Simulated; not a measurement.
# Charge state −2 of Cr_Si in SiO2 (P3_121), part 2 of 2

Wanted: the geometry of Cr_Si at charge −2 in SiO2 (P3_121), and the states that it brings. We take a cell of 72 host atoms with 1 Si taken out and 1 Cr put in.

Plane-wave PAW DFT, r2SCAN; relaxation and single points of a defect supercell at fixed charge in a uniform background.

So far: The structure; Relaxing the atoms, r2SCAN.

## Step 2: Relaxing the atoms, r2SCAN (continued)

Level of this step: plane-wave PAW DFT, r2SCAN; relaxation of all atoms of a defect supercell at fixed charge in a uniform background; PAW set soft_1.

Relaxation path:

| step | energy less that of the first step (eV) | largest force component (eV/Å) |
| --- | --- | --- |
| 1 | 0.0000 | 8.6501 |
| 2 | -4.4855 | 4.4205 |
| 3 | -6.9298 | 1.0936 |
| 4 | -7.6240 | 0.9457 |
| 5 | -8.0191 | 0.5278 |
| 6 | -8.0950 | 0.2875 |
| 7 | -8.1787 | 0.4375 |
| 8 | -8.2132 | 0.2014 |
| 9 | -8.2064 | 0.7183 |
| 10 | -8.2568 | 0.1623 |
| 11 | -8.2454 | 0.5437 |
| 12 | -8.2684 | 0.0922 |
| 13 | -8.2700 | 0.0759 |
| 14 | -8.2700 | 0.0937 |
| 15 | -8.2714 | 0.0325 |
| 16 | -8.2716 | 0.0226 |
| 17 | -8.2716 | 0.0060 |

Relaxation steps 9, 11 were tried and not accepted.

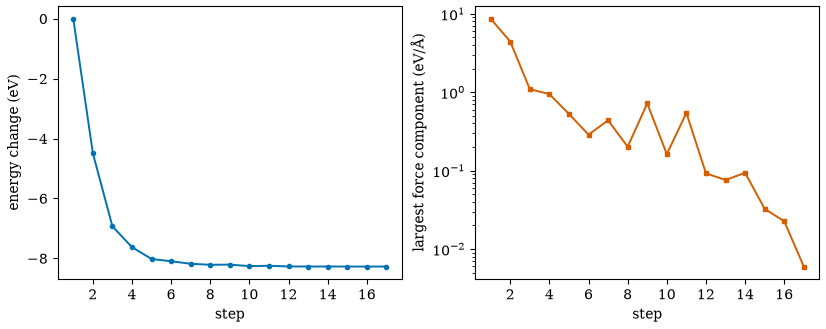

Energy and largest force along the relaxation.

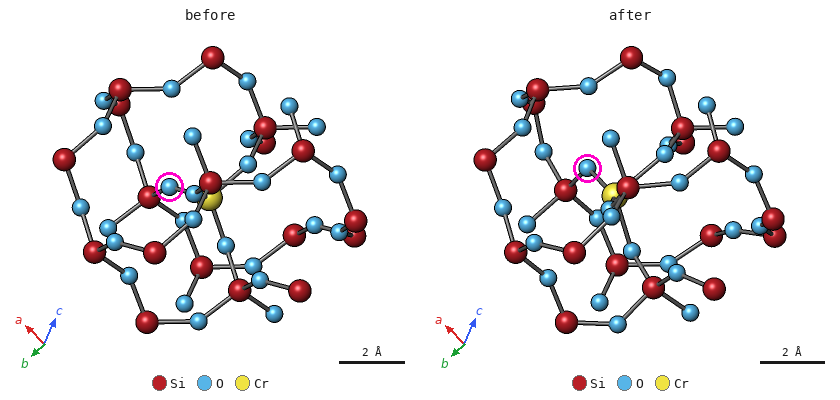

Before and after: the atoms that start within 5 Å of the centre. O9, which moves most, is ringed if it is among them.

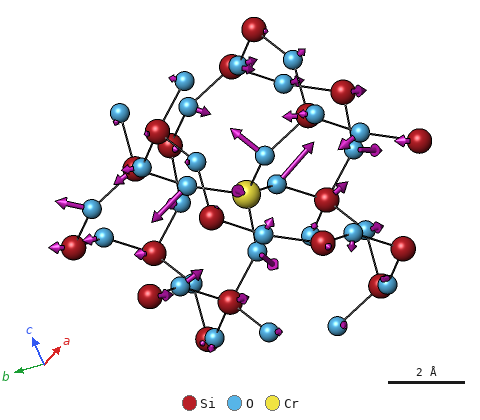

Displacements in the relaxation from the typed sites near the centre, exaggerated, the mean shift taken out; the longest in the cell stands for 0.73 Å.

The atoms that moved most (Å, from the sites as typed, ahead of the random displacement, the mean shift of all atoms taken out):

| atom | dx | dy | dz | length |
| --- | --- | --- | --- | --- |
| O9 | 0.593 | -0.338 | 0.258 | 0.730 |
| O14 | -0.484 | 0.365 | -0.232 | 0.649 |
| O16 | -0.058 | 0.307 | 0.450 | 0.548 |
| O4 | 0.281 | 0.062 | -0.436 | 0.522 |
| O40 | 0.401 | -0.044 | -0.281 | 0.491 |
| O34 | -0.226 | 0.292 | 0.269 | 0.457 |
| Cr10 | 0.200 | 0.329 | -0.066 | 0.391 |
| O32 | -0.299 | 0.130 | -0.031 | 0.328 |

The largest force component ends at 0.0060 eV/Å, within the tolerance of 0.02 eV/Å. The energy fell by 8.27 eV, counted from the randomly displaced start.

Neighbours of Cr10 at the end:

| atom | distance (Å) |
| --- | --- |
| O14 | 1.923 |
| O9 | 1.929 |
| O4 | 1.949 |
| O16 | 2.041 |
| Si38 | 3.116 |
| Si2 | 3.120 |
| Si30 | 3.178 |
| Si12 | 3.183 |

## Step 3: Levels and charges at this geometry

Defect states can disperse in a cell of this size, so the energy is taken again at a 2×2×2 shifted mesh, on the relaxed structure. This run also reports how far each state near the gap is spread, and the spin density at the nuclei.

The sampling is now a 2×2×2 shifted mesh.

qm2_M2.point/input.yaml reads:

```yaml
crystal:
  checkpoint: "../qm2_M2.relax.run"
  host: checkpoint
total_charge: -2
basis:
  ecutwfc: 500
  xc_grid: 2
hamiltonian:
  xc: r2scan
  pseudopotentials: { kind: paw, paw: { folder: soft_1 } }
kpoints:
  mp_grid: { grid: [2, 2, 2], shift: [0.5, 0.5, 0.5] }
magnetization:
  spin_polarized: true
  initial_magnetization: 2
  spin_locking: { lock_magnetization: hard }
scf:
  occupations: { method: fermi_dirac, width: 0.01 }
  max_iter: 80
output:
  forces: true
  eigenvalues: true
  charged_corrections:
    epsilon: [2.49, 2.49, 2.52]
    static_epsilon: [4.64, 4.64, 4.86]
    defect_position: [0.265514, 0.265514, 0.5]
  eigenstates: { localisation: true }
  populations: true
  efg: {}
  band_densities: [{ bands: [v1, v1] }, { bands: [c1, c1] }]
  write_density: true
  write_potential: true
  volumetric_format: npy
  elf: true
checkpoint:
  read: "../qm2_M2.relax.run"
  write: "../qm2_M2.point.run"
  compress: false
  write_wavefunctions: false
  write_every: 100000
```

Started as:

```sh
dft run input.yaml --threads 4 --pin off --max-ram 15073MiB --backend cpu --events-out ev --progress --plain --runs-dir out
```

Numbers of over 12 decimals in the logs are rounded to 6 here.

The program printed:

```text
[...]
crystal.checkpoint: the structure is that of <dir>, a `relax` run, at its step 17: its result, under r2scan at a charge of -2 e; 72 atoms read, 1 with a starting moment; crystal.structure_sha256 for this input is
[...]
Crystal: 72 atoms, lattice volume = 908.797 Å³
Basis set: ecut = 500 eV, 23025 PW (Γ), exchange–correlation on 144×144×160 points (8 copies of the dense FFT grid, shifted against one another)
Bands: 271, of which v1, the nominal top of the filled ones, is band 198 counted from 1 (197 counted from 0)
Symmetry: 1 space group operations
[...]
k-points: 4 of 8 (time reversal used)
[...]
Stability of the state it starts from, as read at its close in the collinear treatment: not read, because the mixer in use, unlike msr1, does not test its closes by its own steps (another_mixer); its run was given moments
Starting moments: Σ|m| = 2 μB on 1 of 72 sites; this step starts from the density that it was given
[...]
SCF iter  13: F=-45447.818124 eV  HF=-45447.818124 eV  |F-HF|=1.50e-7  |Δ(HF+E_count)|=   1.33e-6  Δρ=1.22e-6 (↑9.95e-7 ↓1.22e-6)  dr2=1.29e-8  dr2_τ=3.18e-10  dr2_m=4.56e-9  M=2.000 μB ∫|m|=2.689 μB  ethr=5.00e-12  ⟨swp⟩=12.0  Hψ=14674  notcnv=0
SCF 1 converged in 13 iterations: F = -45447.818124 eV  dr2 = 1.29e-8
[...]
this state was not tested for a lower state beside it, because the mixer in use, unlike msr1, does not test its closes by its own steps (another_mixer; see scf.mixing.algorithm and scf.lower_state_search)
SCF converged after 13 iterations
Magnetization: 2.0000 μB (199.0000 up, 197.0000 down)
Absolute magnetization: 2.8381 μB (∫|ρ↑−ρ↓|, with the PAW one-centre terms)
[...]
Per-site moments (μB) at R_I (Å): [(-1.4858955733845588e-5, 0.663863), (0.00180834, 0.645670), (6.739180441964292e-5, 0.661063), [... 69 left out ...]
Free energy (F): -45447.818124 eV
[...]
Internal energy: -45447.818124 eV  (E = F + TS)
E sigma→0 (E₀):  -45447.818124 eV
Fermi energy:    8.707337 (↑ 8.169200, ↓ 8.731731) eV
[...]
--- Forces (eV/Å), atoms counted from 1 ---
  atom   1  Si    -0.00309311    -0.00093540    -0.00053263
  atom   2  Si    -0.02348115     0.00159614    -0.00229837
  [... 1 atom left out ...]
  atom   4  O      0.02848984     0.01102237     0.02799305
  [... 4 atoms left out ...]
  atom   9  O     -0.02433974     0.00676335     0.01534727
  atom  10  Cr    -0.01932910    -0.01504686    -0.01452433
  [... 1 atom left out ...]
  atom  12  Si     0.01193554    -0.02805681     0.01237579
  [... 1 atom left out ...]
  atom  14  O      0.01802196    -0.01915510    -0.00921678
  [... 1 atom left out ...]
  atom  16  O     -0.01295195     0.02436176    -0.02697386
  [... 13 atoms left out ...]
  atom  30  Si    -0.00888689     0.00100531     0.01644640
  [... 1 atom left out ...]
  atom  32  O     -0.00185307     0.00427127     0.00096367
  [... 12 atoms left out ...]
  atom  45  O      0.00586617     0.00060717    -0.00448081
  [... 27 atoms left out ...]
  max |Σ_I F_I| component: 3.16e-3 eV/Å
--- PAW observables at the nuclei: V_zz in 10²¹ V/m², potentials from the cell's mean, atoms counted from 1 ---
  [... 2 lines on atoms farther from the defect left out ...]
  atom   2  Si V_zz =    -4.484750   η = 0.1766   by run symmetry: allowed
            electrostatic potential = -1355.079332 V   contact ρ = 12846.151253 e/Å³   contact ρ_s (e/Å³): all electrons +0.174573, valence +0.174090
  [... 2 lines on atoms farther from the defect left out ...]
  atom   4  O  V_zz =    +5.193608   η = 0.4329   by run symmetry: allowed
[...]
atom   9  O  V_zz =    +3.985125   η = 0.6547   by run symmetry: allowed
[...]
atom  10  Cr V_zz =    +5.211015   η = 0.1968   by run symmetry: allowed
[...]
atom  12  Si V_zz =    -4.948504   η = 0.1484   by run symmetry: allowed
[...]
atom  14  O  V_zz =    +4.495311   η = 0.2598   by run symmetry: allowed
[...]
atom  16  O  V_zz =    +4.728925   η = 0.2629   by run symmetry: allowed
[...]
atom  30  Si V_zz =    -4.194534   η = 0.3933   by run symmetry: allowed
[...]
atom  32  O  V_zz =    +9.421406   η = 0.0519   by run symmetry: allowed
[...]
atom  45  O  V_zz =    +9.269855   η = 0.0355   by run symmetry: allowed
[...]
F Makov-Payne    = n/a  (the rows are of the electrons' constant alone; dft place-levels tells what screens the charge)
[...]
--- Band table (eV; the first three rows and the last of 8) ---
[...]
[... further k-points left out ...]
--- Löwdin populations: 72 sites ---
  site symbol       q [e]    m [muB]
     0     Si      2.2106    -0.0005
     1     Si      2.2740     0.0031
  [... 1 atom left out ...]
     3      O      6.8532     0.0342
  [... 4 atoms left out ...]
     8      O      6.8610     0.0357
     9     Cr     12.9095     1.8861
  [... 1 atom left out ...]
    11     Si      2.2815     0.0003
  [... 1 atom left out ...]
    13      O      6.8621     0.0393
  [... 1 atom left out ...]
    15      O      6.8907    -0.0146
  [... 13 atoms left out ...]
    29     Si      2.2741     0.0064
  [... 1 atom left out ...]
    31      O      6.7946     0.0004
  [... 12 atoms left out ...]
    44      O      6.7944    -0.0002
  [... 27 atoms left out ...]
  spilling = 0.013338 (of n_electrons = 396.000000)
--- Band densities, each state counted as filled ---
  window                                       electrons  max residual (eV)  cut levels
  bands: [v1, v1]                    1.000000 + 1.000000             4.8e-4           0
  bands: [c1, c1]                    1.000000 + 1.000000             2.0e-4           0
```

Wall time 6.8 min (4 threads of Arm Neoverse V2, shared host); peak memory 6.4 GiB; 26 min of CPU time.

Under r2SCAN at a 2×2×2 shifted mesh the largest force component on this structure is 0.03 eV/Å.

From eigenstates.tsv, first k-point; energies on the run's zero. The participation number counts the atoms that a state is spread over, of 72; bands count from 0.

| spin | band | energy (eV) | occupation | participation | largest share on | share |
| --- | --- | --- | --- | --- | --- | --- |
| down | 191 | 2.807 | 1.00 | 7.5 | O16 | 0.21 |
| down | 192 | 2.855 | 1.00 | 5.4 | O4 | 0.34 |
| down | 193 | 2.966 | 1.00 | 4.0 | O14 | 0.47 |
| down | 194 | 3.057 | 1.00 | 5.3 | O9 | 0.31 |
| down | 195 | 3.255 | 1.00 | 3.1 | O16 | 0.53 |
| down | 196 | 8.431 | 1.00 | 1.6 | Cr10 | 0.79 |
| down | 197 | 9.441 | 0.00 | 61.3 | Cr10 | 0.03 |
| down | 198 | 9.952 | 0.00 | 4.7 | Cr10 | 0.45 |
| down | 199 | 10.187 | 0.00 | 55.3 | O49 | 0.04 |
| down | 200 | 10.252 | 0.00 | 34.1 | Cr10 | 0.12 |
| down | 201 | 10.417 | 0.00 | 21.1 | Cr10 | 0.18 |
| up | 193 | 2.901 | 1.00 | 4.3 | O14 | 0.43 |
| up | 194 | 3.047 | 1.00 | 4.4 | O9 | 0.35 |
| up | 195 | 3.253 | 1.00 | 2.4 | O16 | 0.63 |
| up | 196 | 6.769 | 1.00 | 1.4 | Cr10 | 0.83 |
| up | 197 | 7.164 | 1.00 | 1.4 | Cr10 | 0.83 |
| up | 198 | 7.352 | 1.00 | 1.5 | Cr10 | 0.80 |
| up | 199 | 9.402 | 0.00 | 57.8 | Cr10 | 0.06 |
| up | 200 | 9.634 | 0.00 | 2.3 | Cr10 | 0.66 |
| up | 201 | 10.007 | 0.00 | 3.5 | Cr10 | 0.52 |
| up | 202 | 10.190 | 0.00 | 56.3 | O49 | 0.04 |
| up | 203 | 10.277 | 0.00 | 17.7 | Cr10 | 0.21 |

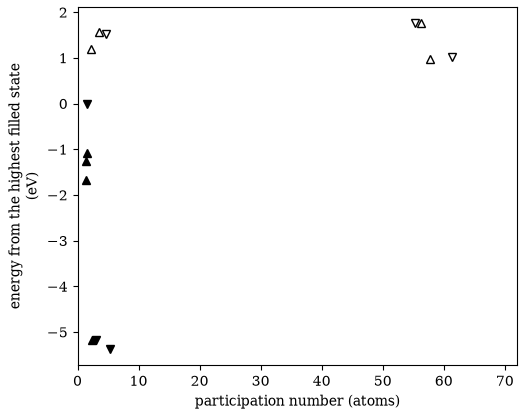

States next to the filling edge at the first k-point: energy against spread. Filled marks are occupied, open marks empty; triangles up and down are the spins.

Under r2SCAN at the first k-point of a 2×2×2 shifted mesh, the highest filled state is spin down, spread over 2 of 72 atoms, and the lowest empty one, 0.97 eV above it, is spin up, spread over 58 of 72 atoms.

Löwdin populations of the atoms near the centre, and their excess over far atoms of the same element, which can also hold differences between inequivalent host sites (the log counts sites from 0):

| atom | distance from the centre (Å) | electrons | excess |
| --- | --- | --- | --- |
| Cr10 | 0.39 | 12.910 | - |
| O4 | 1.81 | 6.853 | 0.053 |
| O16 | 1.81 | 6.891 | 0.090 |
| O14 | 2.06 | 6.862 | 0.061 |
| O9 | 2.09 | 6.861 | 0.060 |
| Si12 | 2.95 | 2.282 | 0.067 |
| Si2 | 2.95 | 2.274 | 0.060 |
| Si30 | 3.23 | 2.274 | 0.060 |

The largest moments in the atoms' spheres: Cr10 1.62, O4 0.03, O14 0.02, O9 0.02, O16 -0.01, O26 0.00 μB.

Isotropic hyperfine couplings from the contact spin densities (Fermi contact term with core polarisation, no dipolar part), the largest:

| atom | isotope | distance from the centre (Å) | contact spin density (e/Å³) | A (MHz) |
| --- | --- | --- | --- | --- |
| Cr10 | 53Cr | 0.39 | -2.82 | 53.0 |
| Si38 | 29Si | 3.26 | 0.203 | -13.4 |
| Si2 | 29Si | 2.95 | 0.175 | -11.5 |
| O16 | 17O | 1.81 | -0.227 | 10.2 |
| Si30 | 29Si | 3.23 | 0.145 | -9.5 |
| O9 | 17O | 2.09 | 0.203 | -9.1 |
| Si12 | 29Si | 2.95 | 0.121 | -7.9 |
| O58 | 17O | 4.12 | -0.133 | 6.0 |
| O26 | 17O | 3.70 | -0.129 | 5.8 |
| O14 | 17O | 2.06 | 0.109 | -4.9 |

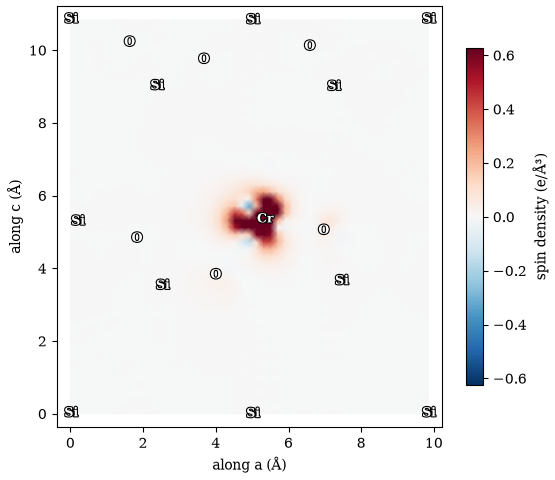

Spin density in the ac plane at fractional y = 0.266, through the centre, with atoms of Si and O and Cr within 0.45 Å of it.

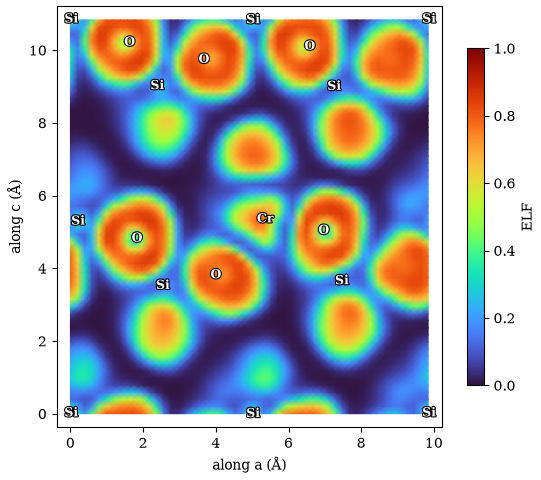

ELF in the ac plane at fractional y = 0.266, through the centre, with atoms of Si and O and Cr within 0.45 Å of it. It is the smooth field of the valence electrons, not physical close to the nuclei.

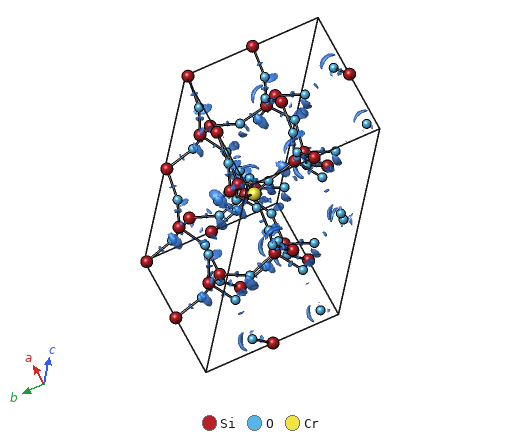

Surface of ELF = 0.85. Bonds to atoms that aren't drawn are left out.

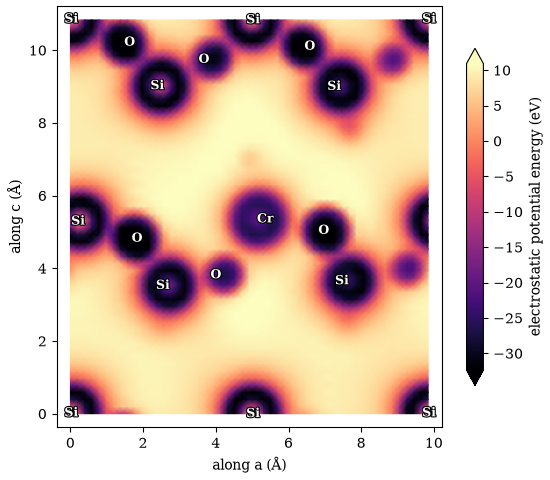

Electrostatic potential energy in the ac plane at fractional y = 0.266, through the centre, with atoms of Si and O and Cr within 0.45 Å of it. With pseudopotentials it is smooth inside the atoms' cores, unlike the true potential.

## Step 4: Results

| Quantity | Value |
| --- | --- |
| charge | −2 |
| total moment | 2.00 μB, locked in the input |
| energy over the lowest state of this charge, uncorrected | 1.11 eV |
| energy gained in the first finished relaxation of this state as set up | 8.27 eV, from the randomly displaced start |
| largest displacement from the ideal sites | 0.73 Å |
| neighbours of Cr10 | O 1.92, O 1.93, O 1.95, O 2.04, Si 3.12, Si 3.12, Si 3.18 Å |
| move of Cr10 off its site | 0.39 Å |
| highest filled state at the first k-point | spin down, spread over 2 of 72 atoms |
| lowest empty state at the first k-point | 0.97 eV above it, spin up, spread over 58 of 72 atoms |
| largest moment in an atom's sphere | 1.62 μB on Cr10 |
| largest contact hyperfine coupling | 53 MHz (53Cr, Cr10) |

**Reading.** At charge −2 the cell relaxes by 8.27 eV from its start (a figure that depends in part on that start) in its first finished relaxation; after the last one (r2SCAN) atoms stand up to 0.73 Å from the ideal sites; at the first k-point the highest filled state is spread over 2 of 72 atoms and the lowest empty one lies 0.97 eV above it. Another run of this charge, with another spin or start, lies 1.11 eV lower under r2SCAN at a 2×2×2 shifted mesh, so this is not the ground state. The energy fell by 8.272 eV from the randomly displaced start; against the sites as typed, O9 ends farthest off, by 0.73 Å, once the mean shift is taken out. Limits: r2SCAN makes the gap too small and tends to spread out bound carriers.

[Logs are printed without paths, hosts, clocks, repeated set-up lines and the standing remarks that a program may print on its own settings, such as how far it seeks lower states.]

[Hosts, paths, dates, database ids (printed as entryN), source tags and the programs' standing remarks are cut or masked in the printed files.]

[A defect's name tells the site on which it was built; relaxed atoms can leave that site.]

[For some hosts the program warned that the k-mesh of the response run may be too coarse for force constants and the static dielectric constant; such warnings are not shown here.]
